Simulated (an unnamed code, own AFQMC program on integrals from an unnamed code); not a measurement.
# SiGeH (doublet): quantum Monte Carlo beside coupled cluster at scale of all distances = 0.893, cc-pVDZ

Aim: compute SiGeH (doublet) with auxiliary-field quantum Monte Carlo on the same integrals as coupled cluster, and set the energies side by side.

Computed with the unnamed code, Gaussian basis, and an in-house AFQMC program on its integrals; all values are calculated. Level: cc-pVDZ, frozen cores.

To be run: PBE (unrestricted); r2SCAN (unrestricted); PBE0 (unrestricted); B3LYP (unrestricted); wB97M-V (unrestricted); B2PLYP (unrestricted); CCSD(T) on UHF; CCSDT(Q) on UHF; Phaseless AFQMC, CISD trial on UHF; Phaseless AFQMC, single-determinant trial on UHF; Free-projection AFQMC, CISD trial on UHF; Phaseless AFQMC, CISD trial on UHF; Phaseless AFQMC, first-order trial on UHF.

10 further runs of the same task are left out: 1 for a known fault of the program, 9 that didn't finish.

### Step 1. The geometry

The geometry derives from a PBE0/def2-TZVP stationary point (not a proven minimum). All distances are scaled together. No spin-orbit coupling is included. The filled d shell of Ge may be among the frozen orbitals whatever the setting's name suggests; the logs give the count.

3 atoms, charge 0, spin multiplicity 2.

Atoms are counted from 1 here; the program's logs count them from 0.

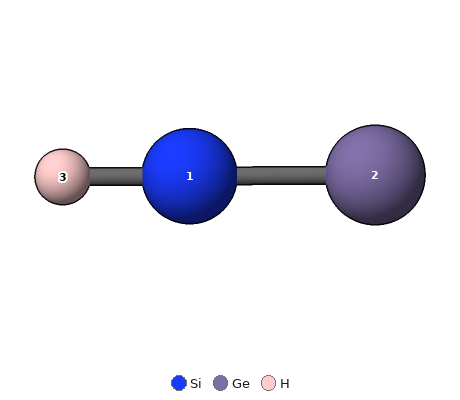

The geometry (silicon blue, germanium purple, hydrogen pink); atoms are numbered from 1 in the order of the file.

### Step 2. PBE (unrestricted)

in.yaml reads:

```yaml
crystal:
  periodic: [false, false, false]
  atoms:
    - {symbol: Si, position_ang: [0.000000, 0.000000, 0.206742]}
    - {symbol: Ge, position_ang: [0.000000, 0.000000, -1.748885]}
    - {symbol: H, position_ang: [0.000000, 0.000000, 1.542143]}
basis:
  gaussian: {orbitals: cc-pVDZ}
magnetization: {spin_polarized: true, initial_magnetization: 1}
hamiltonian: {xc: {name: PBE}}
output: {orbitals: {seedname: orbitals}}
```

On the command line:

```
> dft run in.yaml --threads 1 --pin off --events-out ev --progress --plain --max-ram 1382MiB
```

The log of the run:

```text
Functional definition: PBE
  name "PBE"
  cite "Perdew, Burke & Ernzerhof, Phys. Rev. Lett. 77, 3865 (1996) doi:10.1103/PhysRevLett.77.3865"
  parent pbe
  parameter kappa = 0.804
  parameter beta = 0.06672455060314922
  exchange = pbe_x(kappa = kappa, mu = beta*pi^2/3)
  correlation = pbe_c(beta = beta)
558 factors; integrals over basis functions are off by at most 1.1e-3 eV
mean field evaluation 1: about -64394.1860 eV, gradient 8.9e0 eV
mean field evaluation 2: about -64394.4018 eV, gradient 7.5e0 eV
mean field evaluation 4: about -64394.8990 eV, gradient 1.5e0 eV
mean field evaluation 8: about -64394.9142 eV, gradient 7.6e-3 eV
mean field evaluation 16: about -64394.8344 eV, gradient 2.5e0 eV
mean field evaluation 32: about -64393.7500 eV, gradient 9.0e-1 eV
mean field -64394.91423238 eV, -2366.4694495992 hartree, gradient 2.1e-5 eV, S^2 0.753392; 4 other end points of the search recorded, 0 dependent functions left out
reference -64394.91425916 eV, -2366.4694505835 hartree; 24, 23 occupied and 26, 27 virtual orbitals, 558 factors
Total energy: -64394.91425916 eV, -2366.4694505835 hartree
```

Wall time 3.2 s (1 thread of Arm Neoverse V2, shared host).

From the report: ⟨S²⟩ of the determinant 0.753 (pure doublet: 0.75).

### Step 3. r2SCAN (unrestricted)

Changes to in.yaml since step 2:

```diff
@@ -9,3 +9,2 @@
 magnetization: {spin_polarized: true, initial_magnetization: 1}
-hamiltonian: {xc: {name: PBE}}
-output: {orbitals: {seedname: orbitals}}
+hamiltonian: {xc: {name: r2SCAN}}
```

Same command.

The log of the run (excerpt; [...] marks lines left out):

```text
Functional definition: r2SCAN
  name "r2SCAN"
  cite "Furness, Kaplan, Ning, Perdew & Sun, J. Phys. Chem. Lett. 11, 8208 (2020) doi:10.1021/acs.jpclett.0c02405"
  cite "Furness, Kaplan, Ning, Perdew & Sun, J. Phys. Chem. Lett. 11, 9248 (2020) doi:10.1021/acs.jpclett.0c03077"
  parent r2scan
[...]
558 factors; integrals over basis functions are off by at most 1.1e-3 eV
[...]
mean field -64406.42245682 eV, -2366.8923690470 hartree, gradient 2.5e-5 eV, S^2 0.757411; 6 other end points of the search recorded, 0 dependent functions left out
reference -64406.42246601 eV, -2366.8923693849 hartree; 24, 23 occupied and 26, 27 virtual orbitals, 558 factors
Total energy: -64406.42246601 eV, -2366.8923693849 hartree
```

Wall time 8.5 s (1 thread of Arm Neoverse V2, shared host).

From the report: ⟨S²⟩ of the determinant 0.757 (pure doublet: 0.75).

### Step 4. PBE0 (unrestricted)

Changes to in.yaml since step 3:

```diff
@@ -9,2 +9,3 @@
 magnetization: {spin_polarized: true, initial_magnetization: 1}
-hamiltonian: {xc: {name: r2SCAN}}
+hamiltonian: {xc: {name: PBE0}}
+output: {orbitals: {seedname: orbitals}}
```

Same command.

The log of the run:

```text
Functional definition: PBE0
  name "PBE0"
  cite "Adamo & Barone, J. Chem. Phys. 110, 6158 (1999) doi:10.1063/1.478522"
  cite "Perdew, Burke & Ernzerhof, Phys. Rev. Lett. 77, 3865 (1996) doi:10.1103/PhysRevLett.77.3865"
  parent pbe
  parameter a = 0.25
  parameter kappa = 0.804
  parameter beta = 0.06672455060314922
  exchange = (1 - a)*pbe_x(kappa = kappa, mu = beta*pi^2/3) + a*exact_x
  correlation = pbe_c(beta = beta)
558 factors; integrals over basis functions are off by at most 1.1e-3 eV
mean field evaluation 1: about -64396.7260 eV, gradient 5.8e0 eV
mean field evaluation 2: about -64396.9271 eV, gradient 3.3e0 eV
mean field evaluation 4: about -64397.0173 eV, gradient 7.4e-1 eV
mean field evaluation 8: about -64397.0403 eV, gradient 1.3e-2 eV
mean field evaluation 16: about -64397.0404 eV, gradient 3.9e-5 eV
mean field -64397.04035157 eV, -2366.5475830385 hartree, gradient 3.7e-5 eV, S^2 0.754505; 0 other end points of the search recorded, 0 dependent functions left out
reference -64397.04037161 eV, -2366.5475837750 hartree; 24, 23 occupied and 26, 27 virtual orbitals, 558 factors
Total energy: -64397.04037161 eV, -2366.5475837750 hartree
```

Wall time 1.8 s (1 thread of Arm Neoverse V2, shared host).

From the report: ⟨S²⟩ of the determinant 0.755 (pure doublet: 0.75).

### Step 5. B3LYP (unrestricted)

Changes to in.yaml since step 4:

```diff
@@ -9,3 +9,2 @@
 magnetization: {spin_polarized: true, initial_magnetization: 1}
-hamiltonian: {xc: {name: PBE0}}
-output: {orbitals: {seedname: orbitals}}
+hamiltonian: {xc: {name: B3LYP}}
```

Launched as before.

The log of the run (excerpt; [...] marks lines left out):

```text
Functional definition: B3LYP
  name "B3LYP"
  cite "Stephens, Devlin, Chabalowski & Frisch, J. Phys. Chem. 98, 11623 (1994) doi:10.1021/j100096a001"
  cite "Becke, Phys. Rev. A 38, 3098 (1988) doi:10.1103/PhysRevA.38.3098"
  cite "Lee, Yang & Parr, Phys. Rev. B 37, 785 (1988) doi:10.1103/PhysRevB.37.785"
  cite "Vosko, Wilk & Nusair, Can. J. Phys. 58, 1200 (1980) doi:10.1139/p80-159"
[...]
558 factors; integrals over basis functions are off by at most 1.1e-3 eV
[...]
mean field -64409.29058180 eV, -2366.9977706958 hartree, gradient 3.2e-5 eV, S^2 0.752757; 2 other end points of the search recorded, 0 dependent functions left out
reference -64409.29076592 eV, -2366.9977774622 hartree; 24, 23 occupied and 26, 27 virtual orbitals, 558 factors
Total energy: -64409.29076592 eV, -2366.9977774622 hartree
```

Wall time 2.4 s (1 thread of Arm Neoverse V2, shared host).

From the report: ⟨S²⟩ of the determinant 0.753 (pure doublet: 0.75).

### Step 6. wB97M-V (unrestricted)

Changes to in.yaml since step 5:

```diff
@@ -9,2 +9,3 @@
 magnetization: {spin_polarized: true, initial_magnetization: 1}
-hamiltonian: {xc: {name: B3LYP}}
+hamiltonian: {xc: {name: wB97M-V}}
+output: {orbitals: {seedname: orbitals}}
```

Same command.

The log of the run (excerpt; [...] marks lines left out):

```text
Functional definition: wB97M-V
  name "wB97M-V"
  cite "Mardirossian & Head-Gordon, J. Chem. Phys. 144, 214110 (2016) doi:10.1063/1.4952647"
  cite "Becke, J. Chem. Phys. 107, 8554 (1997) doi:10.1063/1.475007"
  cite "Vydrov & Van Voorhis, J. Chem. Phys. 133, 244103 (2010) doi:10.1063/1.3521275"
  # Of w^i u^j: cxij and so on, Table III.
[...]
  gx(w, u) = 1 - cx + cx01*u + cx10*w
  gss(w, u) = css00 + css04*u^4 + css10*w + css20*w^2 + css43*w^4*u^3
  gos(w, u) = cos00 + cos10*w + (cos20 + cos21*u)*w^2 + (cos60 + cos61*u)*w^6
[...]
      + integral(e_c_pw_mod_opposite_spin*gos(b97_w_opposite, b97_u_opposite)) + vv10(b, c)
558 factors; integrals over basis functions are off by at most 1.1e-3 eV
163 factors; integrals over basis functions are off by at most 8.7e-6 eV
[...]
mean field -64403.76734329 eV, -2366.7947954245 hartree, gradient 2.3e-5 eV, S^2 0.751903; 2 other end points of the search recorded, 0 dependent functions left out
reference -64403.76737343 eV, -2366.7947965320 hartree; 24, 23 occupied and 26, 27 virtual orbitals, 558 factors
Total energy: -64403.76737343 eV, -2366.7947965320 hartree
```

It took 9.5 s on 1 thread of Arm Neoverse V2, shared host.

From the report: ⟨S²⟩ of the determinant 0.752 (pure doublet: 0.75).

### Step 7. B2PLYP (unrestricted)

Changes to in.yaml since step 6:

```diff
@@ -9,3 +9,3 @@
 magnetization: {spin_polarized: true, initial_magnetization: 1}
-hamiltonian: {xc: {name: wB97M-V}}
-output: {orbitals: {seedname: orbitals}}
+hamiltonian: {xc: {name: B2PLYP}}
+correlation: {electrons: outside_noble_gas}
```

Launched as before.

The log of the run (excerpt; [...] marks lines left out):

```text
Functional definition: B2PLYP
  name "B2PLYP"
  cite "Grimme, J. Chem. Phys. 124, 034108 (2006) doi:10.1063/1.2148954"
  cite "Becke, Phys. Rev. A 38, 3098 (1988) doi:10.1103/PhysRevA.38.3098"
  cite "Lee, Yang & Parr, Phys. Rev. B 37, 785 (1988) doi:10.1103/PhysRevB.37.785"
[...]
558 factors; integrals over basis functions are off by at most 1.1e-3 eV
[...]
mean field -64391.21161365 eV, -2366.3333808709 hartree, gradient 8.6e-6 eV, S^2 0.755440; 2 other end points of the search recorded, 0 dependent functions left out
19 core orbitals not correlated: weight in the atoms' cores, before any rotation towards them, 0.999 or more for the frozen orbitals, at most 0.001 for the correlated occupied ones
reference -64391.21173071 eV, -2366.3333851726 hartree; 5, 4 occupied and 26, 27 virtual orbitals, 558 factors
second order -5.26076841 eV of doubles, -0.00000000 eV of singles
Total energy: -64392.63213818 eV, -2366.3855841843 hartree
```

Run time: 2.2 s. Hardware: 1 thread of Arm Neoverse V2, shared host.

From the report: ⟨S²⟩ of the determinant 0.755 (pure doublet: 0.75).

### Step 8. CCSD(T) on UHF

Changes to in.yaml since step 7:

```diff
@@ -9,3 +9,2 @@
 magnetization: {spin_polarized: true, initial_magnetization: 1}
-hamiltonian: {xc: {name: B2PLYP}}
-correlation: {electrons: outside_noble_gas}
+correlation: {method: ccsd_t, electrons: outside_noble_gas, hamiltonian_folder: ham}
```

The command is unchanged.

The log of the run (excerpt; [...] marks lines left out):

```text
Functional definition: HF
  name "HF"
  cite "Fock, Z. Phys. 61, 126 (1930) doi:10.1007/BF01340294"
  parent pbe
[...]
558 factors; integrals over basis functions are off by at most 1.1e-3 eV
[...]
mean field -64347.32005137 eV, -2364.7203957079 hartree, gradient 1.6e-6 eV, S^2 0.803245; 8 other end points of the search recorded, 0 dependent functions left out
determinant -64347.32005137 eV, -2364.7203957079 hartree, with singles and doubles -64352.12432648 eV, -2364.8969495614 hartree
determinant -64344.82217750 eV, -2364.6286005362 hartree, with singles and doubles -64349.05562640 eV, -2364.7841769138 hartree
19 core orbitals not correlated: weight in the atoms' cores, before any rotation towards them, 0.999 or more for the frozen orbitals, at most 0.001 for the correlated occupied ones
reference -64347.32005137 eV, -2364.7203957079 hartree; 5, 4 occupied and 26, 27 virtual orbitals, 558 factors
second order -3.96119044 eV of doubles, -0.00000000 eV of singles
cycle   1  -4.80452638 eV  change   -2.5e-4 eV  update   1.5e-3
[...]
cycle   7  -4.80504112 eV  change    4.8e-6 eV  update   9.1e-6
perturbative correction -0.21073275 eV, -0.0077442857 hartree
Total energy: -64352.33582524 eV, -2364.9047219978 hartree
```

Run time: 5.5 s. Hardware: 1 thread of Arm Neoverse V2, shared host.

From the report: ⟨S²⟩ of the determinant 0.803 (pure doublet: 0.75); correlation -5.0158 eV; T1 0.031; largest double amplitude 0.11.

This run also writes the integrals to the folder ham.

### Step 9. CCSDT(Q) on UHF

Changes to in.yaml since step 8:

```diff
@@ -9,2 +9,2 @@
 magnetization: {spin_polarized: true, initial_magnetization: 1}
-correlation: {method: ccsd_t, electrons: outside_noble_gas, hamiltonian_folder: ham}
+correlation: {method: ccsdt_q, electrons: outside_noble_gas}
```

The command is unchanged.

The log of the run (excerpt; [...] marks lines left out):

```text
Functional definition: HF
  name "HF"
  cite "Fock, Z. Phys. 61, 126 (1930) doi:10.1007/BF01340294"
  parent pbe
[...]
948 factors; integrals over basis functions are off by at most 2.3e-7 eV
[...]
mean field -64347.32012603 eV, -2364.7203984514 hartree, gradient 1.6e-6 eV, S^2 0.803245; 7 other end points of the search recorded, 0 dependent functions left out
19 core orbitals not correlated: weight in the atoms' cores, before any rotation towards them, 0.999 or more for the frozen orbitals, at most 0.001 for the correlated occupied ones
reference -64347.32012603 eV, -2364.7203984514 hartree; 5, 4 occupied and 26, 27 virtual orbitals, 948 factors
second order -3.96119954 eV of doubles, -0.00000000 eV of singles
cycle   1  -4.51811392 eV  change   -5.6e-1 eV  update   9.1e-2
[...]
cycle  18  -5.05288874 eV  change   -2.9e-7 eV  update   7.6e-7
perturbative correction -0.01590649 eV, -0.0005845528 hartree
Total energy: -64352.38892126 eV, -2364.9066732403 hartree
```

Wall time 12 s (1 thread of Arm Neoverse V2, shared host).

From the report: ⟨S²⟩ of the determinant 0.803 (pure doublet: 0.75); correlation -5.0688 eV; T1 0.033; largest double amplitude 0.13.

### Step 10. Phaseless AFQMC, CISD trial on UHF

It reads the integrals that the CCSD(T) run on this determinant wrote.

On the command line:

```
> afqmc ham --method phaseless --trial cisd --walkers 60 --populations 1 --least-time 40 --time-step 0.005 --steps-per-block 50 --equilibration-blocks 28 --max-blocks 300 --target-error 0.00036 --factor-cut 1e-05 --start spin_pure --seed 2509 --release-times 0.24,0.51,0.99,1.62,2.4 --release-step 0.03 --release-every 4 --taylor-order 6
```

The log of the run:

```text
orbitals 31  electrons 5 4  factors 236 of 558
reference energy -2364.72039571 Eh
CCSD correlation -0.17658173 Eh in 12 cycles, weight of the determinant in the CISD state 0.8565
energy of the start -2364.894822 Eh
 block  time / (1/Eh)  mean weight  energy / Eh
     1     0.250  0.9980  -2364.893764
     2     0.500  1.0003  -2364.894710
     3     0.750  0.9983  -2364.896154
     4     1.000  1.0020  -2364.897539
     5     1.250  0.9991  -2364.898662
     6     1.500  1.0004  -2364.899331
     7     1.750  1.0000  -2364.899970
     8     2.000  1.0011  -2364.901161
     9     2.250  1.0003  -2364.900210
    10     2.500  1.0004  -2364.902096
    17     4.250  0.9999  -2364.906920
    25     6.250  1.0022  -2364.899784
    33     8.250  0.9978  -2364.908533
    41    10.250  0.9991  -2364.909067
    49    12.250  1.0003  -2364.915320
    57    14.250  0.9985  -2364.905605
    65    16.250  1.0009  -2364.906766
    73    18.250  1.0004  -2364.903493
    81    20.250  1.0008  -2364.917263
    89    22.250  1.0012  -2364.901667
    97    24.250  0.9999  -2364.905167
   105    26.250  1.0012  -2364.900668
   113    28.250  1.0020  -2364.898964
   121    30.250  1.0015  -2364.900823
   129    32.250  1.0011  -2364.905632
   137    34.250  1.0027  -2364.907251
   145    36.250  1.0013  -2364.907174
   153    38.250  1.0004  -2364.901762
   161    40.250  1.0024  -2364.899070
   169    42.250  1.0002  -2364.901494
   177    44.250  1.0006  -2364.901944
   185    46.250  0.9997  -2364.902840
   193    48.250  1.0004  -2364.904647
   201    50.250  0.9996  -2364.904341
   209    52.250  0.9986  -2364.907036
   217    54.250  1.0007  -2364.906287
   225    56.250  0.9988  -2364.907413
   233    58.250  1.0001  -2364.901252
   241    60.250  1.0008  -2364.900428
   249    62.250  1.0015  -2364.903765
   257    64.250  1.0003  -2364.903611
   265    66.250  0.9997  -2364.909349
   273    68.250  1.0009  -2364.904730
   281    70.250  1.0008  -2364.900576
   289    72.250  1.0003  -2364.904706
   297    74.250  1.0009  -2364.906888
   305    76.250  1.0003  -2364.909094
   313    78.250  1.0004  -2364.902862
   321    80.250  1.0000  -2364.901689
blocks merged  error / Eh  count
     1  0.000219  300
     2  0.000286  150
     4  0.000380  75
     8  0.000470  37
    16  0.000632  18
    32  0.000615  9
released: time / (1/Eh)  energy / Eh  error  mean overlap
  0.24  -2364.905106  0.000528  1.0018
  0.51  -2364.905652  0.000418  1.0016
  0.99  -2364.905787  0.000369  1.0033
  1.62  -2364.906390  0.000347  0.9970
  2.40  -2364.906689  0.000455  1.0034
energy -2364.905020 +/- 0.000632 Eh
```

Energy -64352.3439 ± 0.0172 eV. The run doesn't count as converged. Caveats: constraint bias not in the error; error not settled; error above the target.

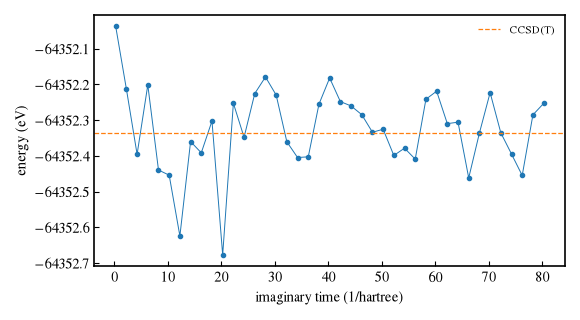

Block energies along the walk.

### Step 11. Phaseless AFQMC, single-determinant trial on UHF

It reads the integrals that the CCSD(T) run on this determinant wrote.

On the command line:

```
> afqmc ham --method phaseless --trial hf --walkers 120 --populations 1 --least-time 40 --time-step 0.005 --steps-per-block 20 --equilibration-blocks 112 --max-blocks 600 --target-error 0.00108 --factor-cut 1e-05 --start spin_pure --seed 5739 --taylor-order 6
```

The log of the run:

```text
orbitals 31  electrons 5 4  factors 236 of 558
reference energy -2364.72039571 Eh
CCSD correlation -0.17658173 Eh in 12 cycles, weight of the determinant in the CISD state 0.8565
energy of the start -2364.721410 Eh
 block  time / (1/Eh)  mean weight  energy / Eh
     1     0.100  1.0005  -2364.744961
     2     0.200  1.0006  -2364.766997
     3     0.300  1.0010  -2364.785041
     4     0.400  1.0014  -2364.796578
     5     0.500  1.0012  -2364.810195
     6     0.600  1.0003  -2364.815748
     7     0.700  1.0002  -2364.824404
     8     0.800  1.0004  -2364.837386
     9     0.900  0.9999  -2364.840065
    10     1.000  1.0002  -2364.848304
    18     1.800  1.0004  -2364.879467
    35     3.500  1.0008  -2364.901126
    52     5.200  0.9983  -2364.890926
    69     6.900  0.9992  -2364.912322
    86     8.600  1.0005  -2364.916724
   103    10.300  1.0002  -2364.914761
   120    12.000  0.9996  -2364.888815
   137    13.700  1.0004  -2364.909430
   154    15.400  0.9999  -2364.895135
   171    17.100  1.0022  -2364.928815
   188    18.800  0.9982  -2364.889530
   205    20.500  0.9995  -2364.899878
   222    22.200  0.9993  -2364.907342
   239    23.900  1.0007  -2364.905874
   256    25.600  0.9999  -2364.917395
   273    27.300  0.9986  -2364.910894
   290    29.000  1.0000  -2364.915764
   307    30.700  0.9991  -2364.891440
   324    32.400  1.0006  -2364.886682
   341    34.100  1.0010  -2364.903663
   358    35.800  0.9993  -2364.887737
   375    37.500  0.9988  -2364.913005
   392    39.200  0.9997  -2364.911566
   409    40.900  1.0004  -2364.921199
   426    42.600  1.0003  -2364.894258
   443    44.300  0.9997  -2364.898743
   460    46.000  0.9990  -2364.913075
   477    47.700  1.0001  -2364.920714
   494    49.400  0.9997  -2364.905260
   511    51.100  0.9989  -2364.905642
   528    52.800  1.0003  -2364.911234
   545    54.500  0.9993  -2364.907984
   562    56.200  1.0005  -2364.900267
   579    57.900  1.0009  -2364.905225
   596    59.600  0.9996  -2364.880928
   613    61.300  0.9989  -2364.896418
   630    63.000  1.0004  -2364.916679
   647    64.700  1.0005  -2364.914434
   664    66.400  1.0002  -2364.910451
   681    68.100  1.0000  -2364.893112
   698    69.800  0.9992  -2364.888406
blocks merged  error / Eh  count
     1  0.000550  600
     2  0.000743  300
     4  0.000983  150
     8  0.001275  75
    16  0.001659  37
    32  0.002239  18
    64  0.001848  9
energy -2364.906626 +/- 0.002239 Eh
```

Energy -64352.3876 ± 0.0609 eV. The run doesn't count as converged. Caveats: constraint bias not in the error; error not settled; error above the target.

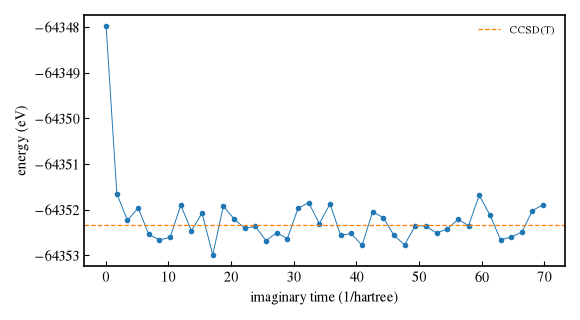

Block energies along the walk.

### Step 12. Free-projection AFQMC, CISD trial on UHF

It reads the integrals that the CCSD(T) run on this determinant wrote.

On the command line:

```
> afqmc ham --method free --trial cisd --walkers 60 --time-step 0.03 --max-blocks 80 --target-error 0.00036 --factor-cut 1e-05 --seed 6082 --times 0,0.3,0.6,1.2,1.8,2.4,3.6,4.8,6 --taylor-order 8
```

The log of the run:

```text
orbitals 31  electrons 5 4  factors 236 of 558
reference energy -2364.72039571 Eh
CCSD correlation -0.17658173 Eh in 12 cycles, weight of the determinant in the CISD state 0.8565
repeat  energy at the last time / Eh  error
    10  -2364.907154  0.001353
    20  -2364.905621  0.000991
    30  -2364.905951  0.000849
    40  -2364.905808  0.000675
    50  -2364.905631  0.000799
    60  -2364.906344  0.000853
    70  -2364.906398  0.000763
    80  -2364.906522  0.000727
time / (1/Eh)  energy / Eh  error  mean overlap
  0.00  -2364.897123  0.000118  1.1690
  0.30  -2364.900746  0.000172  1.1750
  0.60  -2364.902438  0.000199  1.1928
  1.20  -2364.904803  0.000257  1.1932
  1.80  -2364.905916  0.000303  1.2000
  2.40  -2364.906082  0.000344  1.2130
  3.60  -2364.905961  0.000443  1.2610
  4.80  -2364.906678  0.000602  1.2683
  6.00  -2364.906522  0.000727  1.3113
energy -2364.906522 +/- 0.000727 Eh
```

Energy -64352.3848 ± 0.0198 eV. Caveats: remainder of the start not in the error; error above the target.

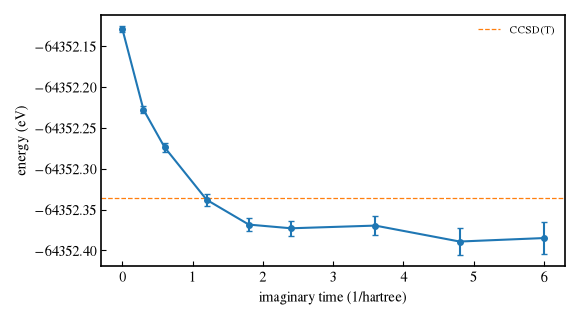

Energy against projection time, with error bars.

(Part 1 of 2 ends here.)
